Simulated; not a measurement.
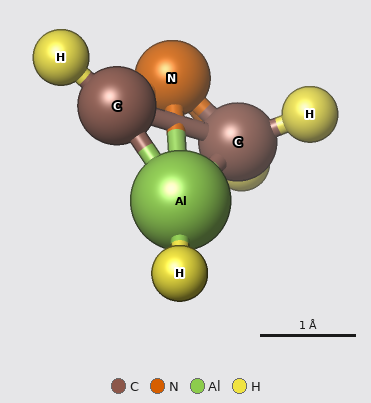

**Figure 1.** The input geometry (ball-and-stick view, seen at a tilt). Sticks mark near contacts.

## Single-point calculation, with input and output: C2H4AlN

C2H4AlN, computed with RKS PBE/pcseg-2.

Some settings of this run were made unusual or wrong on purpose. The geometry was changed on purpose from one at this level: PBE0-D4/def2-TZVP.

**What the program printed**
```
Functional definition: PBE
  name "PBE"
  cite "Perdew, Burke & Ernzerhof, Phys. Rev. Lett. 77, 3865 (1996) doi:10.1103/PhysRevLett.77.3865"
  parent pbe
  parameter kappa = 0.804
  parameter beta = 0.06672455060314922
  exchange = pbe_x(kappa = kappa, mu = beta*pi^2/3)
  correlation = pbe_c(beta = beta)
940 factors; their error is unknown
mean field evaluation 1: about -10095.4995 eV, gradient 1.7e2 eV
mean field evaluation 2: about -9804.7362 eV, gradient 3.5e2 eV
mean field evaluation 4: about -10140.6153 eV, gradient 4.2e1 eV
mean field evaluation 8: about -10143.6872 eV, gradient 1.2e-1 eV
mean field evaluation 16: about -10143.6479 eV, gradient 1.2e-4 eV
mean field -10143.64793205 eV, -372.7721858915 hartree, gradient 2.3e-5 eV, S^2 0.000000; 1 other end points of the search recorded, 0 dependent functions left out
reference -10143.64797725 eV, -372.7721875525 hartree; 18, 18 occupied and 162, 162 virtual orbitals, 940 factors
Total energy: -10143.64797725 eV, -372.7721875525 hartree
```

The run was set up as follows.

**Input**
```yaml
crystal:
  periodic: [false, false, false]
  atoms:
    - {symbol: C, position_ang: [-0.762043, 0.325395, -0.328396]}
    - {symbol: N, position_ang: [-0.061135, 0.819498, -0.036134]}
    - {symbol: C, position_ang: [0.575478, 0.162783, 0.256764]}
    - {symbol: Al, position_ang: [-0.169987, -0.714039, -0.081697]}
    - {symbol: H, position_ang: [-1.344413, 0.789224, -0.564899]}
    - {symbol: H, position_ang: [0.820866, 0.249762, 1.038808]}
    - {symbol: H, position_ang: [1.134202, 0.285835, -0.081602]}
    - {symbol: H, position_ang: [-0.330039, -1.658813, -0.122200]}
basis:
  gaussian: {orbitals: pcseg-2}
hamiltonian: {xc: {name: PBE}, pseudopotentials: {relativity: none}}
```

Launched with:
```bash
dft run in.yaml --threads 2 --pin off --events-out ev --progress --plain --max-ram 4352MiB
```

**Outcome**

```json
{"quantity": "outcome", "value": "converged"}
{"quantity": "total energy", "value": "−10143.6480 eV"}
{"quantity": "SCF solution under orbital rotations", "value": "stable"}
{"quantity": "hardware", "value": "2 threads of Arm Neoverse V1, 23 GiB of memory available, shared host"}
{"quantity": "wall time", "value": "3.1 s (CPU time 5.9 s)"}
{"quantity": "peak memory", "value": "0.36 GiB"}
```

The input was spoiled on purpose: squeeze. The program still converged; that alone doesn't make its numbers results for the intended system.
